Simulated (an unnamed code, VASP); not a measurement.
## PbF2 (Fluorocronite): VASP beside the unnamed code

One calculation is typed for both programs; each brings its own data sets and cutoff. How far apart do they land?

Main program and level: unnamed code; plane waves, with VASP 6.6.1 beside it; single point at PBEsol, single point at LDA and single point at r2SCAN.

The database entry behind the starting cell differs from later determinations by our own check (about 0.2 % short, mineral), so it need not match the best structure at ambient conditions.

## (1) Set-up

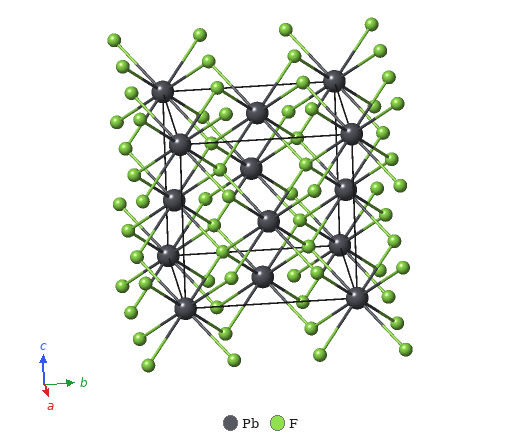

The starting structure, seen slightly off an axis (lead dark grey, fluorine green). This picture shows the conventional cell, with its axes. Some periodic images of atoms are drawn too.

Coordinates:

```cif
data_structure
_symmetry_space_group_name_H-M 'P 1'
_symmetry_Int_Tables_number 1
_cell_length_a 4.1936
_cell_length_b 4.1936
_cell_length_c 4.1936
_cell_angle_alpha 60.000
_cell_angle_beta 60.000
_cell_angle_gamma 60.000
_cell_volume 52.15
loop_
_atom_site_label
_atom_site_type_symbol
_atom_site_fract_x
_atom_site_fract_y
_atom_site_fract_z
_atom_site_occupancy
Pb1 Pb 0.00000 0.00000 0.00000 1
F2 F 0.75000 0.75000 0.75000 1
F3 F 0.25000 0.25000 0.25000 1
```

## (2) the unnamed code: single point, PBEsol

The unnamed code runs on its default PAW (the set named soft_2) files.

A single point gives forces, pressure and levels at one fixed geometry, so differences don't come from the geometry; what else differs is listed under the comparison.

The input, input.yaml:

```yaml
crystal:
  lattice:
    - [0.0, 2.9653, 2.9653]
    - [2.9653, 0.0, 2.9653]
    - [2.9653, 2.9653, 0.0]
  atoms:
    - { symbol: Pb, position: [0.0, 0.0, 0.0] }
    - { symbol: F, position: [0.75, 0.75, 0.75] }
    - { symbol: F, position: [0.25, 0.25, 0.25] }
hamiltonian:
  xc: pbesol
  pseudopotentials: { kind: paw }
kpoints:
  mp_grid: { grid: [6, 6, 6] }
scf:
  occupations: { method: gaussian, width: 0.05 }
  n_extra_bands: 4
output:
  forces: true
  stress: true
  eigenvalues: true
  write_density: true
  write_potential: true
  elf: true
  volumetric_format: npy
```

Command:

```console
> dft run input.yaml --threads 2 --pin off --max-ram 4608MiB --backend cpu --events-out ev --progress --plain --runs-dir out
```

Numbers of over 12 decimals in the logs are rounded to 6 here.

What it wrote:

```text
scf.n_extra_bands = 4 over 14 filled bands (N_el = 28.0): the run solves 18 bands
Engine: dft, aarch64-unknown-linux-gnu
Pseudopotentials: kind: paw
Pseudopotential: Pb, paw, valence charge 14, recommended cutoff 420 eV (normal), Pb.paw
Pseudopotential: F, paw, valence charge 7, recommended cutoff 420 eV (normal), F.paw
Functional definition: PBEsol
  exchange = pbesol_x
  correlation = pbesol_c
Crystal: 3 atoms, lattice volume = 52.148 Å³
Basis set: ecut = 420 eV, 965 PW (Γ), exchange–correlation on 60×60×60 points (8 copies of the dense FFT grid, shifted against one another)
Bands: 18, of which v1, the nominal top of the filled ones, is band 14 counted from 1 (13 counted from 0)
Symmetry: 48 space group operations
Space group: Fm-3m (ITA 225), of the structure as read, at distance tolerance 3.7e-5 Å
k-points: 16 of 216
Non-local potential: Pb, projectors of the file, l = 0: 2, l = 1: 2, l = 2: 2, l = 3: 2
Non-local potential: F, projectors of the file, l = 0: 2, l = 1: 2, l = 2: 1
PAW form: soft (Blöchl's): semilocal exchange-correlation on the pseudo side does not see the compensation charge
PAW frozen core: Pb, regenerated for the run's functional, and the local potential with it (the file was generated under x = pbe(κ = 0.804, μ = 0.219515), c = pbe(β = 0.066725))
PAW frozen core: F, regenerated for the run's functional, and the local potential with it (the file was generated under x = pbe(κ = 0.804, μ = 0.219515), c = pbe(β = 0.066725))
PAW one-centre angular grid: Pb, 590 points (default); XC on 64 Gauss nodes
PAW one-centre angular grid: F, 110 points (default); XC on 64 Gauss nodes
Initial density: superposition of atomic densities (neutral atoms: chi_scale 0, normalization atom), corrected by the library's trained network
Initial wavefunctions: pseudopotential atomic-orbital guess
Functional: x = pbesol(κ = 0.804, μ = 0.123457), c = pbesol(β = 0.046)
SCF iter   1: F=—  HF=-13357.254492 eV  |F-HF|=—  |Δ(HF+E_count)|=         —  Δρ=1.46e-2  dr2=7.62e-2  ethr=1.77e-3  ⟨swp⟩=6.0  Hψ=1462  notcnv=0
preconditioner: auto → none  [insulator: Δε(μ)=4.165 eV  Ē_g=16.933 eV  σ=0.050 eV  W_gap=1.00  n_scr=14 (ndim 8)  ℏωp=27.2 eV  f_vac=0.132  D(μ)=0.00/eV (n_scr^D=0)  ε∞_Penn≈3.6]
SCF iter   2: F=—  HF=-13357.242851 eV  |F-HF|=—  |Δ(HF+E_count)|=   1.16e-2  Δρ=9.90e-3  dr2=3.24e-2  ethr=2.72e-4  ⟨swp⟩=2.2  Hψ=711  notcnv=0
SCF iter   3: F=—  HF=-13357.233746 eV  |F-HF|=—  |Δ(HF+E_count)|=   9.11e-3  Δρ=5.49e-4  dr2=1.09e-4  ethr=1.16e-4  ⟨swp⟩=2.0  Hψ=501  notcnv=0
SCF iter   4: F=—  HF=-13357.233771 eV  |F-HF|=—  |Δ(HF+E_count)|=   2.55e-5  Δρ=1.57e-4  dr2=6.07e-6  ethr=3.88e-7  ⟨swp⟩=2.0  Hψ=514  notcnv=0
SCF iter   5: F=—  HF=-13357.233767 eV  |F-HF|=—  |Δ(HF+E_count)|=   4.43e-6  Δρ=6.55e-5  dr2=2.56e-6  ethr=2.17e-8  ⟨swp⟩=2.0  Hψ=480  notcnv=0
SCF iter   6: F=—  HF=-13357.233766 eV  |F-HF|=—  |Δ(HF+E_count)|=   1.10e-6  Δρ=1.68e-5  dr2=1.57e-7  ethr=9.13e-9  ⟨swp⟩=2.0  Hψ=456  notcnv=0
SCF iter   7: F=-13357.233765 eV  HF=-13357.233765 eV  |F-HF|=1.73e-9  |Δ(HF+E_count)|=   6.40e-8  Δρ=1.99e-6  dr2=2.17e-9  ethr=3.57e-10  ⟨swp⟩=8.9  Hψ=1911  notcnv=0
SCF 1 converged in 7 iterations: F = -13357.233765 eV  dr2 = 2.17e-9
  greatest PAW one-centre occupation: 0.984 electrons in one spin orbital (limit 2), on the Pb atom at site 0 (counted from 0), in its partial waves of l = 2
SCF converged after 7 iterations
Free energy (F): -13357.233765 eV
Harris-Foulkes:  -13357.233765 eV  (|F-HF|=1.73e-9)
Internal energy: -13357.233765 eV  (E = F + TS)
E sigma→0 (E₀):  -13357.233765 eV
Fermi energy:    6.995874 eV
--- Per-component energies (eV) ---
  E_band       = -126.712616
  E_kinetic    = 696.820977
  E_local      = -2253.893061  (includes V_loc(G=0)·N_el)
  E_nonlocal   = 499.768792
  E_hartree    = 862.669503
  E_xc         = -377.030766
  E_vxc        = -336.119543  (∫ρ·V_xc dr)
  E_paw        = -10638.008044  (= ΣΔE_a)
  E_vpaw       = -458.633260  (= ΣTr[D̂ρ^β])
  E_aug_tail   = 0.004045  (compensation charges beyond the density's cutoff)
  E_ewald      = -2147.712213
  E_core_change = 0.147002  (= ΣΔE_core)
  E_smearing   = -0.000000  (= −TS)
  E_closure    = -0.000000  (closes the sum)
  Σ components = -13357.233765   (vs F -13357.233765, Δ=0.00e0)
--- Forces (eV/Å), atoms counted from 1 ---
  atom   1  Pb    -0.00000000     0.00000000     0.00000000
  atom   2  F      0.00000000    -0.00000000     0.00000000
  atom   3  F      0.00000000    -0.00000000     0.00000000
  max |Σ_I F_I| component: 3.70e-17 eV/Å
--- Stress (GPa, compression-positive) ---
       -1.199191       0.000000       0.000000
       -0.000000      -1.199191       0.000000
       -0.000000      -0.000000      -1.199191
  P = ⅓ Tr σ = -1.1992 GPa (-11.992 kbar)
--- Band table (eV; the first three rows and the last of 16) ---
  k-point 0: bands = [... 10 lower, 2.3767, 2.8767, 2.8767, 2.8767, 11.5265, 11.5265, 11.5265, 15.3630]
  k-point 1: bands = [... 10 lower, 2.3209, 2.8343, 2.8343, 3.5214, 10.7250, 11.7472, 11.7472, 16.7678]
  k-point 2: bands = [... 10 lower, 2.2143, 2.7498, 2.7498, 4.4325, 9.9780, 12.1986, 12.1986, 17.9198]
  k-point 15: bands = [... 10 lower, 2.6859, 3.2516, 3.3600, 4.8141, 10.0050, 11.6733, 12.3250, 14.5674]
```

Run time: 1.7 s. Hardware: 2 threads of Arm Neoverse N1, shared host; peak memory 0.28 GiB; 2.8 s of CPU time.

The column dr2 measures how far the density is from self-consistency, as an energy; F and HF (Harris–Foulkes) agree once it is small.

The run ends at a pressure of -1.20 GPa.

## (3) VASP: single point, PBEsol

The same cell, functional, mesh and smearing now go to VASP, with its own data sets and cutoff.

Lines of VASP's logs that name or quote its potential files are left out.

The input, INCAR:

```
SYSTEM = PbF2
PREC = Accurate
ENCUT = 520
EDIFF = 1E-05
NELM = 100
ISMEAR = 0
SIGMA = 0.05
LREAL = .FALSE.
ALGO = Normal
GGA = PS
NBANDS = 20
LORBIT = 11
LWAVE = .FALSE.
LCHARG = .FALSE.
KPAR = 4
```

The input, POSCAR:

```
PbF2
1.0
    0.0000000000      2.9653000000      2.9653000000
    2.9653000000      0.0000000000      2.9653000000
    2.9653000000      2.9653000000      0.0000000000
Pb F
1 2
Direct
    0.0000000000      0.0000000000      0.0000000000
    0.7500000000      0.7500000000      0.7500000000
    0.2500000000      0.2500000000      0.2500000000
```

The input, KPOINTS:

```
Automatic mesh
0
Gamma
6 6 6
0 0 0
```

Potentials, in the order of the species: Pb_d and F (PBE family, release 64).

Command:

```console
> mpirun -np 4 vasp_std
```

What it wrote:

```text
[banner, memory and clock lines left out]
running    4 mpi-ranks, on    1 nodes
 distrk:  each k-point on    1 cores,    4 groups
 distr:  one band on    1 cores,    1 groups

 POSCAR found type information on POSCAR PbF
 POSCAR found :  2 types and       3 ions
|                                                                             |
|               ----> ADVICE to this user running VASP <----                  |
|                                                                             |
|     You enforced a specific xc type in the INCAR file but a different       |
|     [... a line on the potential file left out ...]
|     I HOPE YOU KNOW WHAT YOU ARE DOING!                                     |
|                                                                             |

 LDA part: xc-table for (Slater+PW92), standard interpolation
 POSCAR, INCAR and KPOINTS ok, starting setup
 FFT: planning ... GRIDC
 FFT: planning ... GRID_SOFT
 FFT: planning ... GRID
 WAVECAR not read
 entering main loop
       N       E                     dE             d eps       ncg     rms          rms(c)
DAV:   1     0.300440669901E+03    0.30044E+03   -0.14978E+04   648   0.161E+03
DAV:   2     0.984781279807E+01   -0.29059E+03   -0.27463E+03   724   0.444E+02
DAV:   3    -0.157951241565E+02   -0.25643E+02   -0.25383E+02   752   0.141E+02
DAV:   4    -0.165472187029E+02   -0.75209E+00   -0.75159E+00   736   0.256E+01
DAV:   5    -0.165724522000E+02   -0.25233E-01   -0.25232E-01   812   0.469E+00    0.717E+00
DAV:   6    -0.149618663094E+02    0.16106E+01   -0.77891E+00   872   0.226E+01    0.265E+00
DAV:   7    -0.149444162796E+02    0.17450E-01   -0.39115E-01   640   0.397E+00    0.151E+00
DAV:   8    -0.149350420244E+02    0.93743E-02   -0.94701E-02   672   0.340E+00    0.493E-01
DAV:   9    -0.149325494862E+02    0.24925E-02   -0.18366E-02   820   0.981E-01    0.990E-02
DAV:  10    -0.149338741029E+02   -0.13246E-02   -0.20148E-03   640   0.445E-01    0.349E-02
DAV:  11    -0.149338589014E+02    0.15202E-04   -0.14027E-04   724   0.130E-01    0.159E-02
DAV:  12    -0.149338792993E+02   -0.20398E-04   -0.87217E-05   672   0.911E-02    0.137E-02
DAV:  13    -0.149338769653E+02    0.23341E-05   -0.30593E-05   580   0.556E-02
   1 F= -.14933877E+02 E0= -.14933877E+02  d E =-.361594E-16
```

From OUTCAR (step 3):

```text
ion  position               nearest neighbor table
   1  0.000  0.000  0.000-   2 2.57   3 2.57   2 2.57   2 2.57   2 2.57   3 2.57   3 2.57   3 2.57

  LATTYP: Found a face centered cubic cell.
 ALAT       =     5.9306000000

 Subroutine GETGRP returns: Found 48 space group operations
 (whereof 48 operations were pure point group operations)

The static configuration has the point symmetry O_h .

 Found     16 irreducible k-points:

   k-points           NKPTS =     16   k-points in BZ     NKDIM =     16   number of bands    NBANDS=     20

   dimension x,y,z NGX =    32 NGY =   32 NGZ =   32
   dimension x,y,z NGXF=    64 NGYF=   64 NGZF=   64

   ENCUT  =  520.0 eV  38.22 Ry    6.18 a.u.   7.80  7.80  7.80*2*pi/ulx,y,z

   NELECT =      28.0000    total number of electrons

 k-points in reciprocal lattice and weights: Automatic mesh
   0.00000000  0.00000000  0.00000000       0.005
   0.16666667  0.00000000  0.00000000       0.037
   0.33333333  0.00000000  0.00000000       0.037
   0.50000000  0.00000000  0.00000000       0.019
   0.16666667  0.16666667  0.00000000       0.028
   0.33333333  0.16666667  0.00000000       0.111
   0.50000000  0.16666667  0.00000000       0.111
  -0.33333333  0.16666667  0.00000000       0.111
  -0.16666667  0.16666667  0.00000000       0.056
[...]
-0.33333333  0.33333333  0.16666667       0.111
  -0.33333333  0.50000000  0.16666667       0.056

 average (electrostatic) potential at core
       1 -92.8968       2 -75.2600       3 -75.2600

 E-fermi :   1.9798

 k-point     1 :       0.0000    0.0000    0.0000
  band No.  band energies     occupation
    ...
     10      -0.7516      2.00000
     11      -0.7516      2.00000
     12      -0.2499      2.00000
     13      -0.2499      2.00000
     14      -0.2499      2.00000
     15       8.3888      0.00000
     16       8.3888      0.00000
     17       8.3888      0.00000
     18      12.2247      0.00000
     19      16.6896      0.00000
    ...

 k-point     2 :       0.1667    0.0000    0.0000
  band No.  band energies     occupation
    ...
     10      -0.8067      2.00000
     11      -0.8067      2.00000
     12      -0.2925      2.00000
     13      -0.2925      2.00000
     14       0.3922      2.00000
     15       7.5874      0.00000
     16       8.6099      0.00000
     17       8.6099      0.00000
     18      13.6313      0.00000
     19      16.0751      0.00000
    ...

 k-point     3 :       0.3333    0.0000    0.0000
  band No.  band energies     occupation
    ...
     10      -0.9134      2.00000
     11      -0.9134      2.00000
     12      -0.3770      2.00000
     13      -0.3770      2.00000
     14       1.3012      2.00000
     15       6.8418      0.00000
     16       9.0621      0.00000
     17       9.0621      0.00000
     18      14.7862      0.00000
     19      15.4855      0.00000
    ...

  Total       -0.4470574     -0.4470574     -0.4470574     -0.0000000     -0.0000000      0.0000000
  in kB      -13.7352934    -13.7352934    -13.7352934     -0.0000000     -0.0000000      0.0000000
  external PRESSURE =     -13.7352934 kB  Pullay stress =       0.0000000 kB

  energy-cutoff  :      520.00
  volume of cell :       52.15
      direct lattice vectors                 reciprocal lattice vectors
     0.000000000  2.965300000  2.965300000    -0.168617003  0.168617003  0.168617003
     2.965300000  0.000000000  2.965300000     0.168617003 -0.168617003  0.168617003
     2.965300000  2.965300000  0.000000000     0.168617003  0.168617003 -0.168617003

 POSITION                                       TOTAL-FORCE (eV/Angst)
 -----------------------------------------------------------------------------------
      0.00000      0.00000      0.00000         0.000000      0.000000      0.000000
      4.44795      4.44795      4.44795        -0.000000     -0.000000     -0.000000
      1.48265      1.48265      1.48265        -0.000000      0.000000      0.000000
 -----------------------------------------------------------------------------------
    total drift:                                0.000000     -0.000000      0.000000

  FREE ENERGIE OF THE ION-ELECTRON SYSTEM (eV)
  ---------------------------------------------------
  free  energy   TOTEN  =       -14.9338769653 eV

  energy  without entropy=      -14.9338769653  energy(sigma->0) =      -14.93387697

 total charge
# of ion       s       p       d       tot
------------------------------------------
    1        1.540   0.292   9.863  11.695
    2        1.740   4.308   0.000   6.048
    3        1.740   4.308   0.000   6.048
--------------------------------------------------
tot          5.019   8.908   9.863  23.791

[... 3 further parts left out ...]
```

The run ends at a pressure of -1.37 GPa.

## (4) Comparison

Known differences besides the PAW data sets themselves: the cutoff is 420 eV in the unnamed code and 520 eV in VASP; the unnamed code makes its cores anew for this functional, VASP keeps those of its PBE data sets; VASP leaves aspherical gradient terms in its spheres out (LASPH is not set), the unnamed code keeps them. Total energies have different zeros and are not compared.

Compared:

```tsv
quantity	unnamed code	VASP	difference
pressure (GPa)	-1.20	-1.37	+0.17
gap on the k mesh (eV)	4.331	4.325	+0.006
```

The unnamed code's pressure holds a Pulay correction of 0.51 GPa; VASP's holds none.

## (5) VASP: single point, LDA

With cell and atoms fixed, the geometry can't cause a difference; cores, projectors, grids and the points listed under the comparison can. The cell compared in this pair holds 47.63 Å³, against 52.15 Å³ for the pair before.

The input asks for a relaxation, which ended at its first step since no free force or stress exceeded the threshold; so it serves as a single point.

The input, INCAR:

```
SYSTEM = PbF2
PREC = Accurate
ENCUT = 560
EDIFF = 1E-07
NELM = 100
ISMEAR = 0
SIGMA = 0.03
LREAL = .FALSE.
ALGO = Normal
GGA = CA
NBANDS = 20
LORBIT = 11
LWAVE = .FALSE.
LCHARG = .FALSE.
KPAR = 4
IBRION = 2
NSW = 50
ISIF = 4
EDIFFG = -0.002
```

The input, POSCAR:

```
PbF2
1.0
    0.0000000000      2.8771082659      2.8771082659
    2.8771082659      0.0000000000      2.8771082659
    2.8771082659      2.8771082659      0.0000000000
Pb F
1 2
Direct
    0.0000000000      0.0000000000      0.0000000000
    0.7500000000      0.7500000000      0.7500000000
    0.2500000000      0.2500000000      0.2500000000
```

KPOINTS is that of step 3.

The projector-augmented-wave data sets are Pb_d and F (LDA family, release 64).

Command:

```console
> mpirun -np 4 vasp_std
```

What it wrote:

```text
[banner, memory and clock lines left out]
running    4 mpi-ranks, on    1 nodes
[...]
LDA part: xc-table for (Slater(with rela. corr.)+CA(PZ))
 , standard interpolation
 POSCAR, INCAR and KPOINTS ok, starting setup
[...]
entering main loop
       N       E                     dE             d eps       ncg     rms          rms(c)
DAV:   1     0.310587291840E+03    0.31059E+03   -0.15280E+04   644   0.174E+03
DAV:   2     0.965049069261E+01   -0.30094E+03   -0.28448E+03   704   0.460E+02
DAV:   3    -0.167895885911E+02   -0.26440E+02   -0.26152E+02   752   0.145E+02
DAV:   4    -0.175793301588E+02   -0.78974E+00   -0.78912E+00   712   0.258E+01
[...]
DAV:  12    -0.159402889015E+02   -0.59935E-06   -0.11738E-05   772   0.445E-02    0.363E-03
DAV:  13    -0.159402886574E+02    0.24403E-06   -0.90876E-07   840   0.134E-02    0.134E-03
DAV:  14    -0.159402886351E+02    0.22345E-07   -0.24444E-07   544   0.535E-03
   1 F= -.15940289E+02 E0= -.15940289E+02  d E =-.159403E+02
[...]
reached required accuracy - stopping structural energy minimisation
```

Parts of OUTCAR (step 5):

```text
  Total        0.8621443      0.8621443      0.8621443     -0.0000000      0.0000000     -0.0000000
  in kB       28.9995958     28.9995958     28.9995958     -0.0000000      0.0000000     -0.0000000
  external PRESSURE =      28.9995958 kB  Pullay stress =       0.0000000 kB

 POSITION                                       TOTAL-FORCE (eV/Angst)
 -----------------------------------------------------------------------------------
      0.00000      0.00000      0.00000        -0.000000      0.000000      0.000000
      4.31566      4.31566      4.31566         0.000000      0.000000      0.000000
      1.43855      1.43855      1.43855        -0.000000     -0.000000     -0.000000
 -----------------------------------------------------------------------------------
    total drift:                                0.000000     -0.000000      0.000000

  FREE ENERGIE OF THE ION-ELECTRON SYSTEM (eV)
  ---------------------------------------------------
  free  energy   TOTEN  =       -15.9402886351 eV

  energy  without entropy=      -15.9402886351  energy(sigma->0) =      -15.94028864

 reached required accuracy - stopping structural energy minimisation

[... 1 part as in an earlier step ...]

[... 2 further parts left out ...]
[key lines of the parts left out:]
E-fermi :   2.8544
```

## (6) the unnamed code: single point, LDA

The same cell, functional (in two slightly different forms), mesh and smearing now go to the unnamed code, which takes its cutoff from its data sets.

The cell is a member of a volume series, scaled by 0.97 from a relaxed one, so a pressure remains.

The input, input.yaml:

```yaml
crystal:
  lattice:
    - [0.0, 2.87710827, 2.87710827]
    - [2.87710827, 0.0, 2.87710827]
    - [2.87710827, 2.87710827, 0.0]
  atoms:
    - { symbol: Pb, position: [0.0, 0.0, 0.0] }
    - { symbol: F, position: [0.75, 0.75, 0.75] }
    - { symbol: F, position: [0.25, 0.25, 0.25] }
hamiltonian:
  xc: lda
  pseudopotentials: { kind: paw }
kpoints:
  mp_grid: { grid: [6, 6, 6] }
scf:
  occupations: { method: gaussian, width: 0.03 }
  n_extra_bands: 4
output:
  forces: true
  stress: true
  eigenvalues: true
```

Command:

```console
> dft run input.yaml --threads 2 --pin off --max-ram 4608MiB --backend cpu --events-out ev --progress --plain --runs-dir out
```

What it wrote:

```text
[...]
Crystal: 3 atoms, lattice volume = 47.632 Å³
Basis set: ecut = 420 eV, 941 PW (Γ)
Bands: 18, of which v1, the nominal top of the filled ones, is band 14 counted from 1 (13 counted from 0)
Symmetry: 48 space group operations
[...]
k-points: 16 of 216
[...]
--- Band table (eV; the first three rows and the last of 16) ---
  k-point 0: bands = [... 10 lower, 2.9277, 3.4366, 3.4366, 3.4366, 12.6536, 12.6536, 12.6536, 16.4592]
  k-point 1: bands = [... 10 lower, 2.8488, 3.3981, 3.3981, 4.3052, 11.7651, 12.9272, 12.9272, 18.0220]
  k-point 2: bands = [... 10 lower, 2.6934, 3.3216, 3.3216, 5.4473, 10.9872, 13.4963, 13.4963, 19.1493]
  k-point 15: bands = [... 10 lower, 3.2361, 3.8587, 4.0135, 5.9642, 11.1657, 12.9833, 13.4628, 15.5416]
[key lines of the parts left out:]
SCF converged after 6 iterations
Free energy (F): -13191.253633 eV
Fermi energy:    8.104873 eV
P = ⅓ Tr σ = 2.7995 GPa (27.995 kbar)
```

Wall time 1.2 s (2 threads); peak memory 0.27 GiB; 1.9 s of CPU time.

The run ends at a pressure of 2.80 GPa.

## (7) Differences

What differs besides the data sets and the points named for the pairs above, as far as they apply: the two LDA forms differ slightly; the cutoff is 420 eV in the unnamed code and 560 eV in VASP; the unnamed code makes its cores anew for this functional, VASP keeps those of its LDA data sets. Total energies have different zeros and are not compared.

Both answers:

```tsv
quantity	unnamed code	VASP	difference
pressure (GPa)	2.80	2.90	-0.10
gap on the k mesh (eV)	4.270	4.224	+0.046
```

The unnamed code's pressure holds a Pulay correction of 0.71 GPa; VASP's holds none.

(Part 1 of 2 ends here.)

[Lines on the potential files, build, host, timing and source positions are cut from VASP's logs without a mark.]

[Logs are printed without paths, hosts, clocks, repeated set-up lines and the standing remarks that a program may print on its own settings, such as how far it seeks lower states.]

[Hosts, paths, dates, database ids (printed as entryN), source tags and the programs' standing remarks are cut or masked in the printed files.]
